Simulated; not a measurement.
# Angle-resolved view of the (100) face of rock-salt YSe (8-atom slab), part 2 of 3

How far below the vacuum do the levels of the (100) face of rock-salt YSe (8-atom slab) lie, and where along the normal do they sit?

DFT, LDA, plane-wave PAW, default files, scalar-relativistic (the session's first sound run).

So far, work function, upper face (eV): step 3 (relaxation) 2.69.

## (4) Bands by layer

This is the main run. States are solved along the surface zone's path and weighed by where they lie along the normal, since photoemission sees the top layers.

input.yaml

```yaml
crystal:
  lattice:
    - [4.0326299731, 0.0, 0.0]
    - [-4.0326299731, 4.0326299731, 0.0]
    - [0.0, 0.0, 24.5545]
  atoms:
    - { symbol: Se, position: [1.0, 1.0, 0.6786218787] }
    - { symbol: "Y", position: [1.0, 0.5, 0.6666498696] }
    - { symbol: Se, position: [1.0, 0.5, 0.558064713] }
    - { symbol: "Y", position: [1.0, 1.0, 0.558064713] }
    - { symbol: Se, position: [1.0, 1.0, 0.441935287] }
    - { symbol: "Y", position: [1.0, 0.5, 0.441935287] }
    - { symbol: "Y", position: [1.0, 1.0, 0.3333501304] }
    - { symbol: Se, position: [1.0, 0.5, 0.3213781213] }
kpoints:
  mp_grid: { grid: [10, 10, 1] }
scf:
  occupations: { method: fermi_dirac, width: 0.02 }
  n_extra_bands: 12
hamiltonian:
  xc: lda
  pseudopotentials: { kind: paw }
output:
  forces: true
  write_potential: true
  volumetric_format: []
  efg: { contact_densities: true }
  dos:
    projected: true
    de: 0.05
    e_range: [-30, 12]
    method: { smearing: { sigma: 0.12, scheme: gaussian } }
  eigenstates:
    kpoints:
      - [0.5, 0.0, 0.0]
      - [0.45833333, 0.0, 0.0]
      - [0.41666667, 0.0, 0.0]
      - [0.375, 0.0, 0.0]
      - [0.33333333, 0.0, 0.0]
      - [0.29166667, 0.0, 0.0]
      # [... 29 more points ...]
      - [0.05555556, 0.05555556, 0.0]
      - [0.02777778, 0.02777778, 0.0]
    e_range: [-8.0, 6.0]
    unfold:
      supercell_matrix: [[1, 0, 0], [0, 1, 0], [0, 0, 1]]
      layers:
        axis: 3
        edges: [0.168497, 0.387643, 0.43972, 0.56028, 0.618342, 0.841524]
```

Started as:

```bash
> dft run input.yaml --threads 4 --pin off --max-ram 8192MiB --backend cpu --events-out ev --progress --plain --runs-dir out
```

Numbers of over 12 decimals in the logs are rounded to 6 here.

What it wrote:

```text
[...]
Crystal: 8 atoms, lattice volume = 399.308 Å³
Basis set: ecut = 420 eV, 7819 PW (Γ)
Bands: 66, of which v1, the nominal top of the filled ones, is band 54 counted from 1 (53 counted from 0)
Symmetry: 16 space group operations
[...]
k-points: 21 of 100
[...]
SCF iter   1: F=—  HF=-36529.114645 eV  |F-HF|=—  |Δ(HF+E_count)|=         —  Δρ=3.80e-3  dr2=1.29e-1  ethr=1.77e-3  ⟨swp⟩=7.6  Hψ=5388  notcnv=0  defer=8
[...]
SCF iter   7: F=-36529.102778 eV  HF=-36529.102778 eV  |F-HF|=4.76e-8  |Δ(HF+E_count)|=   1.60e-7  Δρ=4.32e-6  dr2=8.94e-8  ethr=9.26e-11  ⟨swp⟩=17.4  Hψ=11050  notcnv=0
SCF 1 converged in 7 iterations: F = -36529.102778 eV  dr2 = 8.94e-8
  Residual-converged pass: ⟨swp⟩=1.0  Hψ=1471  notcnv=0  max |occ|·‖R‖ = 7.0e-9 eV (tolerance 1.0e-8 eV)  dr2=8.94e-8  dr2_onsite=2.78e-9  max |Δocc| = 1.8e-11
[...]
SCF converged after 7 iterations
Free energy (F): -36529.102778 eV
[...]
Internal energy: -36529.094217 eV  (E = F + TS)
E sigma→0 (E₀):  -36529.098498 eV
Entropy (-TS):   -0.008561 eV (-1.070 meV/atom)
Fermi energy:    4.510594 eV
[...]
--- Forces (eV/Å), atoms counted from 1 ---
  atom   1  Se     0.00000000     0.00000000     0.01575068
  atom   2  Y      0.00000000     0.00000000     0.02904004
  atom   3  Se     0.00000000     0.00000000    -0.58399875
  atom   4  Y      0.00000000     0.00000000     0.19854539
  atom   5  Se     0.00000000     0.00000000     0.58399875
  atom   6  Y      0.00000000     0.00000000    -0.19854539
  atom   7  Y      0.00000000     0.00000000    -0.02904004
  atom   8  Se     0.00000000     0.00000000    -0.01575068
  max |Σ_I F_I| component: 6.94e-18 eV/Å
[...]
atom   1  Se V_zz =    +2.353133   η = 0.0000   by run symmetry: allowed
            electrostatic potential = -4704.945146 V   contact ρ = 261615.249577 e/Å³
  atom   2  Y  V_zz =    +6.617089   η = 0.0000   by run symmetry: allowed
            electrostatic potential = -5708.096576 V   contact ρ = 441919.269027 e/Å³
  atom   3  Se V_zz =    -1.870902   η = 0.0000   by run symmetry: allowed
            electrostatic potential = -4704.612438 V   contact ρ = 261611.786589 e/Å³
  atom   4  Y  V_zz =    -1.038963   η = 0.0000   by run symmetry: allowed
            electrostatic potential = -5708.316969 V   contact ρ = 441916.491480 e/Å³
  atom   5  Se V_zz =    -1.870902   η = 0.0000   by run symmetry: allowed
            electrostatic potential = -4704.612438 V   contact ρ = 261611.786589 e/Å³
  atom   6  Y  V_zz =    -1.038963   η = 0.0000   by run symmetry: allowed
            electrostatic potential = -5708.316969 V   contact ρ = 441916.491480 e/Å³
  atom   7  Y  V_zz =    +6.617089   η = 0.0000   by run symmetry: allowed
            electrostatic potential = -5708.096576 V   contact ρ = 441919.269027 e/Å³
  atom   8  Se V_zz =    +2.353133   η = 0.0000   by run symmetry: allowed
            electrostatic potential = -4704.945146 V   contact ρ = 261615.249577 e/Å³
--- Band table (eV; the first three rows and the last of 21) ---
  k-point 0: bands = [... 50 lower, 1.4181, 1.4181, 2.3909, 2.8251, 3.5745, 4.1233, 4.5210, 4.5210, ... 8 higher]
  k-point 1: bands = [... 50 lower, 1.1704, 1.2242, 2.7751, 3.1778, 3.8549, 4.3658, 4.4831, 4.5861, ... 8 higher]
  k-point 2: bands = [... 50 lower, 0.7860, 0.8151, 3.5282, 3.8590, 4.2662, 4.6362, 4.7791, 4.8768, ... 8 higher]
  k-point 20: bands = [... 50 lower, 0.8985, 0.8985, 2.6425, 2.6425, 4.2368, 4.2368, 6.2246, 6.2246, ... 8 higher]
```

The job ended after 14 s (4 threads of INTEL XEON PLATINUM 8581C at 2.10GHz (Emerald Rapids), shared host; peak memory 1.3 GiB).

Numbers from this step:

| Property | Result |
| --- | --- |
| free energy | -36529.1028 eV |
| energy at zero smearing | -36529.0985 eV |
| smearing term TS | 0.008561 eV |
| Fermi energy | 4.511 eV |
| share of occupied states in no projected shell | 0.0047 of the occupied states in the window |
| DOS at the Fermi level | 5.270 states/eV/cell |
| work function, upper face | 2.7 eV |
| work function, lower face | 2.7 eV |

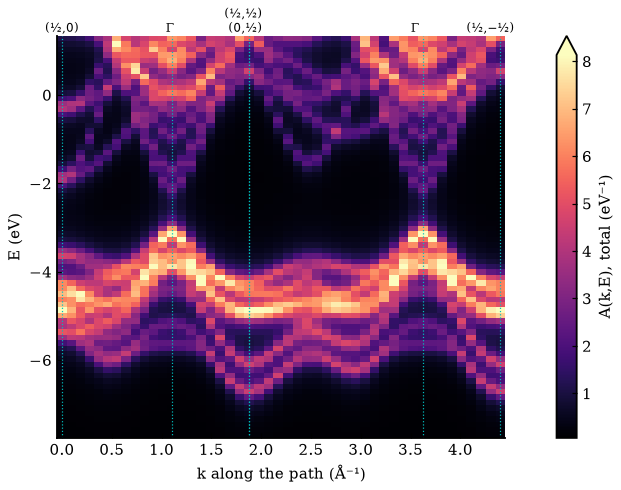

A(k,E), total over k along the path and E. Zero: Fermi level.

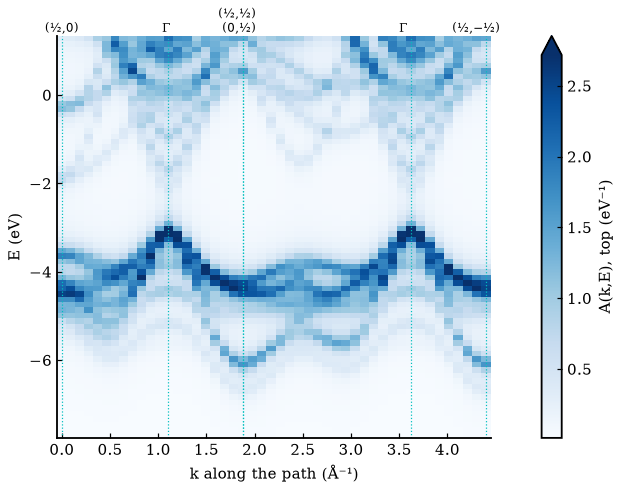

A(k,E), top over k along the path and E. Zero: Fermi level.

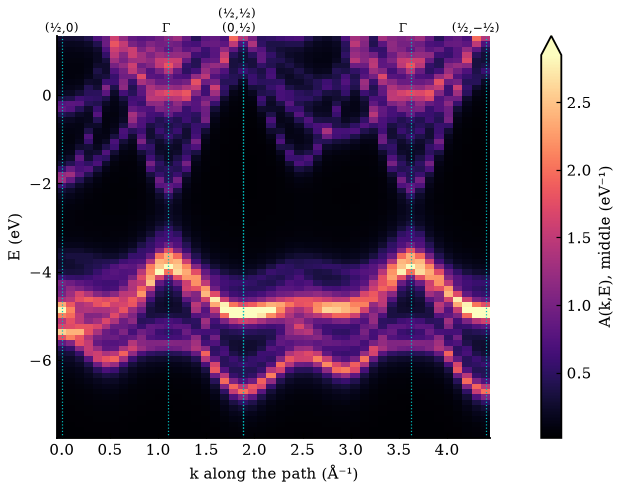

A(k,E), middle over k along the path and E. Zero: Fermi level.

Peaks of A(k,E) at the labelled points: for each region the eleven nearest the zero at most, each over 6 % of that point's highest, and the highest may be left out; weight and spread sum the levels within three half widths or 0.3 eV, so near peaks share levels. Peaks of the spectral function, the first 40 of 103 rows:

```tsv
point	weight on	E (eV)	A (1/eV)	weight near the peak	rms spread of levels (eV)
(½,0)	total	-5.38	5.212	4	0.221
(½,0)	total	-4.86	8.373	6	0.181
(½,0)	total	-4.5	6.97	8	0.263
(½,0)	total	-4.3	6.333	4	0.122
(½,0)	total	-3.62	4.771	2	0
(½,0)	total	-1.86	4.389	2	0
(½,0)	total	-0.28	4.392	2	0
(½,0)	top	-4.9	1.324	1.429	0.194
(½,0)	top	-4.5	2.544	2.104	0.241
(½,0)	top	-4.3	2.173	1.588	0.121
(½,0)	top	-3.62	1.938	0.843	0
(½,0)	top	-1.86	0.773	0.343	0
(½,0)	top	-0.28	1.292	0.591	0
(½,0)	middle	-5.38	2.588	1.611	0.206
(½,0)	middle	-4.84	2.858	1.543	0.111
(½,0)	middle	-4.28	1.027	0.447	0.107
(½,0)	middle	-3.62	0.319	0.094	0
(½,0)	middle	-1.86	1.405	0.649	0
(½,0)	middle	-0.28	0.922	0.416	0
Γ	total	-4.42	2.991	1	0
Γ	total	-3.88	7.712	5	0.144
Γ	total	-3.62	6.573	5	0.144
Γ	total	-3.14	8.816	4	0.036
Γ	total	-2.12	2.753	2	0.217
Γ	total	-1.68	2.705	2	0.217
Γ	total	-0.94	2.696	1	0
Γ	total	-0.38	3.236	3	0.187
Γ	total	0.02	5.904	4	0.215
Γ	total	0.84	6.984	6	0.239
Γ	total	1.24	6.519	5	0.204
Γ	top	-5.18	0.495	0.194	0
Γ	top	-4.42	1.072	0.441	0
Γ	top	-3.86	1.08	0.511	0.121
Γ	top	-3.14	3.792	1.842	0.035
Γ	top	-2.12	0.468	0.436	0.197
Γ	top	-1.68	0.793	0.436	0.197
Γ	top	-0.94	0.906	0.363	0
Γ	top	-0.38	0.661	0.519	0.191
Γ	top	0.18	1.264	0.816	0.197
Γ	top	0.86	2.055	1.611	0.217
```

The DOS has structure finer than the step of the table below, so its rows give means over 2 eV, whole bins alone (the curve runs from -25.7 to 0.975 eV). Peaks (eV: height): total -23.5: 48.4, -14.0: 11.3, -4.8: 15.5; Se 4p -5.4: 4.89, -4.8: 11.3; Y 4d -14.5: 1.25, -14.0: 1.24, -4.8: 3.59, 0.3: 5.60; Y 5s -14.6: 0.645, -5.8: 0.846, 0.3: 0.607, 0.9: 0.682; Y 5p* -14.5: 0.286, -14.0: 0.194, -4.8: 0.323, 0.4: 0.485.

* holds the states left over by the projection beside any projected weight of its own. The DOS by E, zero at the Fermi level; means over each step; values in states/eV/cell:

```tsv
E (eV)	total	Se 4p	Y 4d	Y 5s	Y 5p*	Se 4s	Y 4p
-24	12.0	0.143	0.0391	0.0279	0	0.0552	11.7
-22	0	0	0	0	0	0	0
-20	0	0	0	0	0	0	0
-18	0	0	0	0	0	0	0
-16	0.0897	1.6e-4	0.00149	0.0255	0.00160	0.0610	0
-14	3.91	0.00541	0.406	0.262	0.0878	3.15	0
-12	0	0	0	0	0	0	0
-10	0	0	0	0	0	0	0
-8	9.1e-5	5.4e-5	2.2e-5	1.5e-5	0	0	0
-6	3.93	2.69	0.704	0.431	0.0694	0.0347	0
-4	8.07	6.15	1.68	0.0681	0.142	0.0275	0
-2	0.605	0.0474	0.537	0.00206	0.0181	5.1e-4	0
```

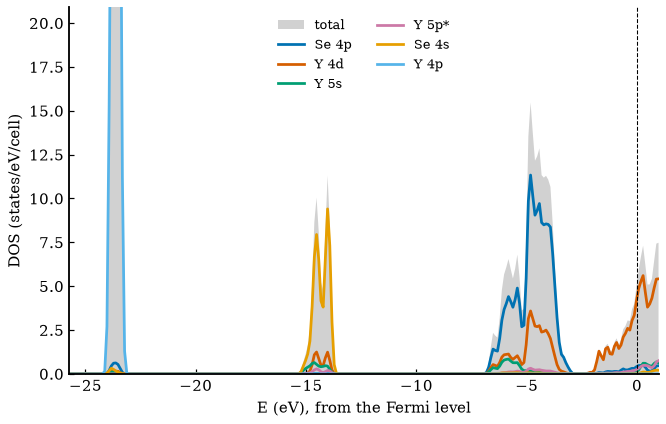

DOS, plotted against E. The peaks of deep states run off the scale.

Sums over each group's atoms; a table of it gives point samples, which can step over narrow peaks. Table of DOS of the group by E, zero at the Fermi level; 7 of 20 lines; values in states/eV:

```tsv
E (eV)	layer 1: Se 4p	other layers: Se 4p	layer 2: Se 4p	layer 3: Se 4p	layer 1: Y 4d	other layers: Y 4d	layer 2: Y 4d
-24	0.0288	0.0288	0.0370	0.0370	0.00681	0.00681	0.0136
-22	0	0	0	0	0	0	0
-20	0	0	0	0	0	0	0
-18	0	0	0	0	0	0	0
-16	0	0	0	0	0	0	0
-14	0.00377	0.00377	0.00165	0.00165	0.355	0.355	0.0749
-12	0	0	0	0	0	0	0
-10	0	0	0	0	0	0	0
-8	0	0	0	0	0	0	0
-6	0.487	0.487	1.35	1.35	0.199	0.199	0.331
-4	3.15	3.15	0.947	0.947	0.684	0.684	0.395
-2	0.00267	0.00267	0.00175	0.00175	0.0382	0.0382	0.0784
0	0.0782	0.0782	0.125	0.125	1.11	1.11	1.01
```

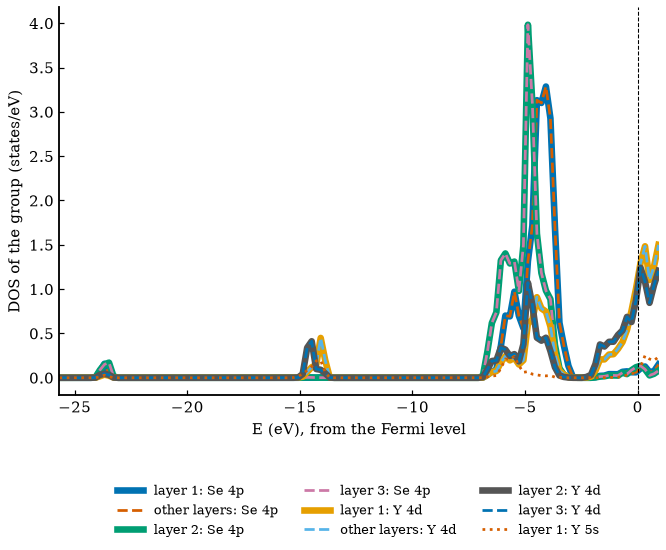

DOS of the group, plotted against E.

Simulated valence spectra by photon energy, shown to 13 eV, since a deeper line would dwarf them at some energies; the 100 % can be that line's tail at the edge; this run's widths, added to any smearing of the DOS itself: Gaussian 0.6 eV, Lorentzian 0.05 eV plus 0.03 an eV of depth. Intensity against binding energy, zero at the Fermi level; values in % of the maximum within 13 eV:

```tsv
binding energy (eV)	21.2 eV	60 eV	900 eV	1486.7 eV	5414.7 eV
0	22.3	19.0	14.3	11.1	6.28
2	6.26	5.30	4.47	3.67	2.50
4	81.6	86.4	81.6	81.7	81.7
6	34.9	35.0	37.6	38.4	42.2
8	0.842	1.57	1.37	1.46	1.93
10	0.263	1.55	1.08	1.23	2.06
12	-	3.72	2.18	2.58	5.24
```

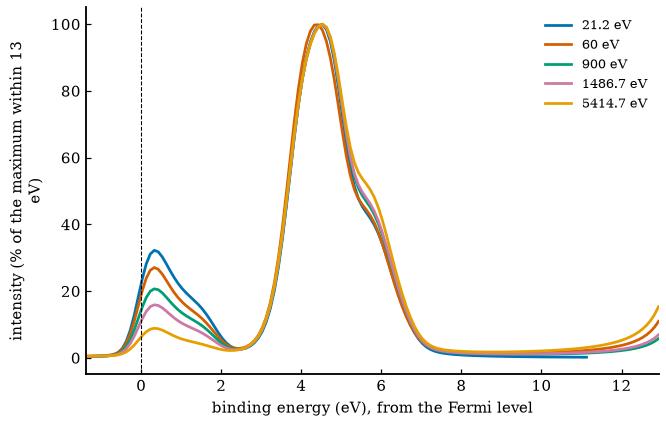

Intensity, plotted against binding energy.

Maxima picked by a test of local sharpness, so broad peaks and shoulders can be missing; peaks within 0.45 eV of a curve's cut are left out. Valence peaks, by row:

```tsv
photon energy (eV)	binding energy (eV)	height (% of the maximum within 13 eV)	main shell	its share (%)
21.2	4.5	100	Se 4p	67.9
21.2	0.35	32.27	Y 4d	93.23
60	23.65	514.4	Y 4p	99.29
60	14.15	114	Se 4s	92.26
60	4.4	100	Se 4p	72
60	0.35	27.07	Y 4d	87.52
900	23.65	378.6	Y 4p	99.18
900	14.25	60.85	Se 4s	90.28
900	4.5	100	Se 4p	80.05
900	0.35	20.72	Y 4d	84.73
1487	23.65	436.8	Y 4p	99.23
1487	14.25	73.9	Se 4s	93.11
1487	4.5	100	Se 4p	85.16
1487	0.35	15.92	Y 4d	78.24
5415	23.65	582.6	Y 4p	99.09
5415	14.3	173	Se 4s	96.96
5415	4.55	100	Se 4p	91.67
5415	0.35	8.863	Y 4d	49.19
```

The planar mean, electrostatic potential oscillates, so the rows of the table below give means over windows of 1 Å about each position, cut where the curve ends. Its maxima inside the range that stand out by 2 % of the span (Å: eV): 9.4: -0.210, 12.3: 0.248, 15.1: -0.210. Its minima: 8.2: -13.7, 10.9: -13.9, 13.6: -13.9, 16.4: -13.7.

From the Fermi level. Table of planar mean, electrostatic potential by z; means over each step:

```tsv
z (Å)	planar mean, electrostatic potential (eV)
0	2.70
1	2.70
2	2.70
3	2.70
4	2.70
5	2.67
6	2.29
7	-2.17
8	-12.1
9	-4.17
10	-4.93
11	-12.3
12	-1.83
13	-6.70
14	-11.4
15	-1.40
16	-9.55
17	-8.59
18	0.994
19	2.57
20	2.69
21	2.70
22	2.70
23	2.70
24	2.70
```

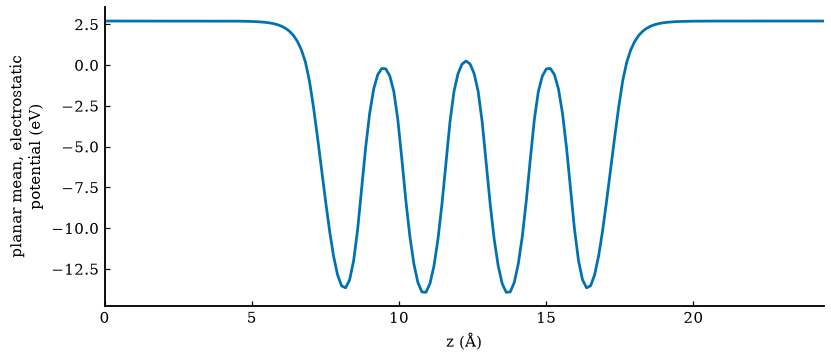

Planar mean, electrostatic potential against z.

The intensity has structure finer than the step of the table below, so its rows give means over 2.5 eV, whole bins alone (the curve runs from -25.7 to 1.38 eV). Peaks (eV: height): Se K-beta valence -4.62: 100.0; Se K-beta valence, E along x -4.72: 99.5; Se K-beta valence, E along y -4.72: 99.5; Se K-beta valence, E along z -4.42: 102; Se L3-N1 -14.32: 99.9.

Shapes are the site's partial DOS without matrix elements, which overweights lines from ligand s bands. Table of intensity by emission energy less the core level's binding energy, zero at the Fermi level; means over each step; values in % of the unpolarised maximum:

```tsv
emission energy less the core level's binding energy (eV)	Se K-beta valence	Se K-beta valence, E along x	Se K-beta valence, E along y	Se K-beta valence, E along z	Se L3-N1	Y L-beta2
-22.5	1.72	1.76	1.76	1.63	1.69	1.63
-20.0	1.13	1.14	1.14	1.10	2.12	1.34
-17.5	1.34	1.35	1.35	1.31	7.18	2.90
-15.0	2.01	2.03	2.03	1.96	62.4	13.7
-12.5	3.43	3.48	3.48	3.33	26.1	8.14
-10.0	7.65	7.82	7.82	7.30	3.68	5.73
-7.5	29.0	30.0	30.0	26.8	1.73	21.1
-5.0	86.7	87.0	87.0	86.2	2.03	81.3
-2.5	41.4	39.5	39.5	45.0	0.753	54.3
0.0	11.0	10.7	10.7	11.3	0.500	60.3
```

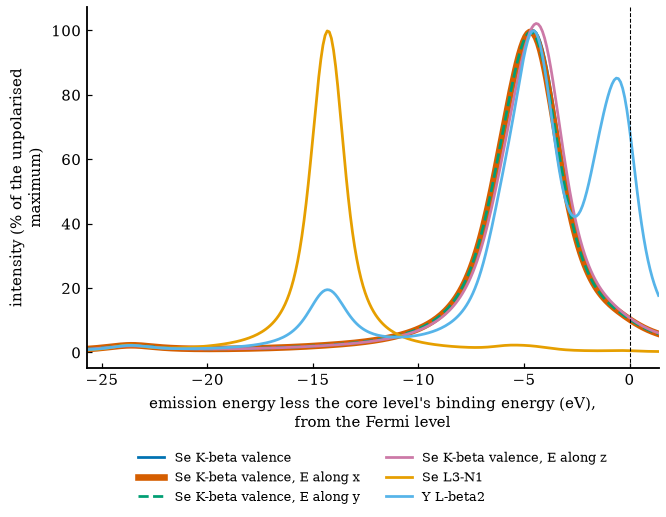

Intensity, plotted against emission energy less the core level's binding energy.

Recipe: projected DOS times atomic cross section and asymmetry factor (unpolarised light, 90° from the beam), occupied states only, Fermi edge at 300 K, a Lorentzian width of 0.05 eV growing by 0.03 eV per eV of binding energy, and a resolution of 0.6 eV. Each atom is damped by exp[−depth/(λ cos θ)], θ = 45° from the normal, λ from the universal curve. Curves are cut 10 eV under the photon energy, above any shell that the free atom's threshold puts out of reach, or at the lower edge of the window: 11.2 eV at 21.2 eV, 25.8 eV at 60 eV, 25.8 eV at 900 eV, 25.8 eV at 1486.7 eV and 25.8 eV at 5414.7 eV. A star in tables and legends marks shells that hold the states left over by the projection (0.5 % of the filled ones), a stand-in for orbitals that the files don't project on. Matrix elements of the solid and inelastic losses aren't modelled, nor non-dipole terms, which matter above 3 keV.

Share of each shell in the spectrum's area (%), by photon energy:

```tsv
shell	21.2 eV	60 eV	900 eV	1486.7 eV	5414.7 eV
Se 4s	0.0	13.2	9.5	10.7	19.1
Se 4p	57.3	12.1	18.4	17.6	13.9
Y 4p	0.0	66.3	64.2	66.4	64.8
Y 4d	42.6	7.5	7.4	4.7	1.2
```

Cross sections used, in Mb an electron:

```tsv
shell	21.2 eV	60 eV	900 eV	1486.7 eV	5414.7 eV
Se 4s	-	0.091	0.0026	0.0011	8.1e-5
Se 4p	2.0	0.044	0.0020	6.9e-4	2.4e-5
Y 4p	-	0.17	0.0055	0.0021	8.9e-5
Y 4d	4.2	0.040	0.0017	4.0e-4	4.7e-6
```

Regions along c: top from 15.2 to 20.7 Å, middle from 10.8 to 13.8 Å.

States with weight above 0.08 nearest the zero at (½,0) of the zone, within the window kept, -6.7 to 1.3 eV (levels that the program groups as degenerate share a row):

```tsv
E (eV)	weight, total	weight, top	weight, middle
-5.38	2.00	0.07	1.09
-4.94	2.00	0.38	0.52
-4.81	2.00	0.14	0.91
-4.51	2.00	0.91	0.12
-4.27	2.00	0.68	0.33
-3.61	2.00	0.84	0.09
-1.87	2.00	0.34	0.65
-0.27	2.00	0.59	0.42
```

States with weight above 0.08 nearest the zero at Γ of the zone, within the window kept, -6.7 to 1.3 eV (levels that the program groups as degenerate share a row):

```tsv
E (eV)	weight, total	weight, top	weight, middle
-1.69	1.00	0.31	0.14
-0.94	1.00	0.36	0.20
-0.39	1.00	0.19	0.34
0.01	2.00	0.33	0.68
0.20	1.00	0.36	0.14
0.59	1.00	0.13	0.41
0.72	1.00	0.13	0.40
0.86	1.00	0.41	0.04
0.88	1.00	0.30	0.18
1.23	2.00	0.64	0.33
```

States with weight above 0.08 nearest the zero at (0,½) of the zone, within the window kept, -6.7 to 1.3 eV (levels that the program groups as degenerate share a row):

```tsv
E (eV)	weight, total	weight, top	weight, middle
-6.69	2.00	0.13	0.94
-6.07	2.00	0.79	0.19
-4.96	2.00	0.02	1.06
-4.88	2.00	0.22	0.79
-4.46	2.00	0.98	0.01
-4.22	2.00	0.82	0.17
0.52	2.00	0.71	0.22
```

States with weight above 0.08 nearest the zero at (½,½) of the zone, within the window kept, -6.7 to 1.3 eV (levels that the program groups as degenerate share a row):

```tsv
E (eV)	weight, total	weight, top	weight, middle
-6.69	2.00	0.13	0.94
-6.07	2.00	0.79	0.19
-4.96	2.00	0.02	1.06
-4.88	2.00	0.22	0.79
-4.46	2.00	0.98	0.01
-4.22	2.00	0.82	0.17
0.52	2.00	0.71	0.22
```

The largest force component on a free atom is 0.029 eV/Å, so the atoms are at rest for these settings too. At the Fermi level the DOS is 5.27 states/eV a cell, and on the broadened curves Y 4d holds 83 % of the total there.

(Part 2 of 3 ends here.)

[Logs are printed without paths, hosts, clocks, repeated set-up lines and the standing remarks that a program may print on its own settings, such as how far it seeks lower states.]

[Hosts, paths, dates, database ids (printed as entryN), source tags and the programs' standing remarks are cut or masked in the printed files.]

[Maps of the electrostatic potential energy from the program leave out the sawtooth potential of an applied field or a dipole correction, so their vacuum need not be flat; work functions include it.]
